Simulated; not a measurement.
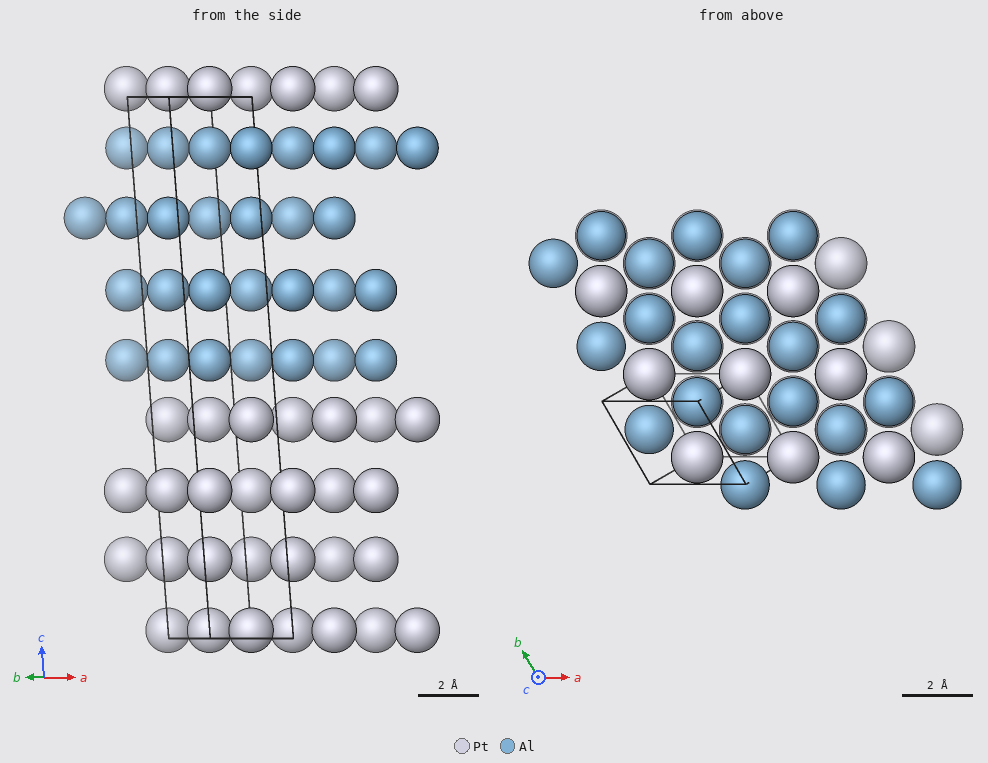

A spheres-only picture of a periodic stack of two materials, seen from the side and from above; the box is the simulation cell in a reduced setting, and 3×3 cells are drawn in the plane (a layer on the cell's face shows at both ends).

Question: State the materials and surface orientations.

Answer: Pt (1 1 1) (Fm-3m, 4 atoms) and Al (1 1 1) (Fm-3m, 4 atoms).

Question: Give the in-plane cell and the period of the stack.

Answer: The in-plane vectors are 2.77 and 2.77 Å long, those of Pt, to which Al is strained; the stack repeats after 18.1 Å.

The atoms and the stacking vector were relaxed with DFT PBEsol, scalar-relativistic, plane waves, PAW, the in-plane cell held. The two parents, named as they started, are listed structures, not always the stable forms, and thin layers can change their stacking on relaxation.

Cost: the PBEsol cell relaxation behind this (8 atoms in its input) needed 3 min (wall time) on one thread (processor not recorded). The program was a development build.
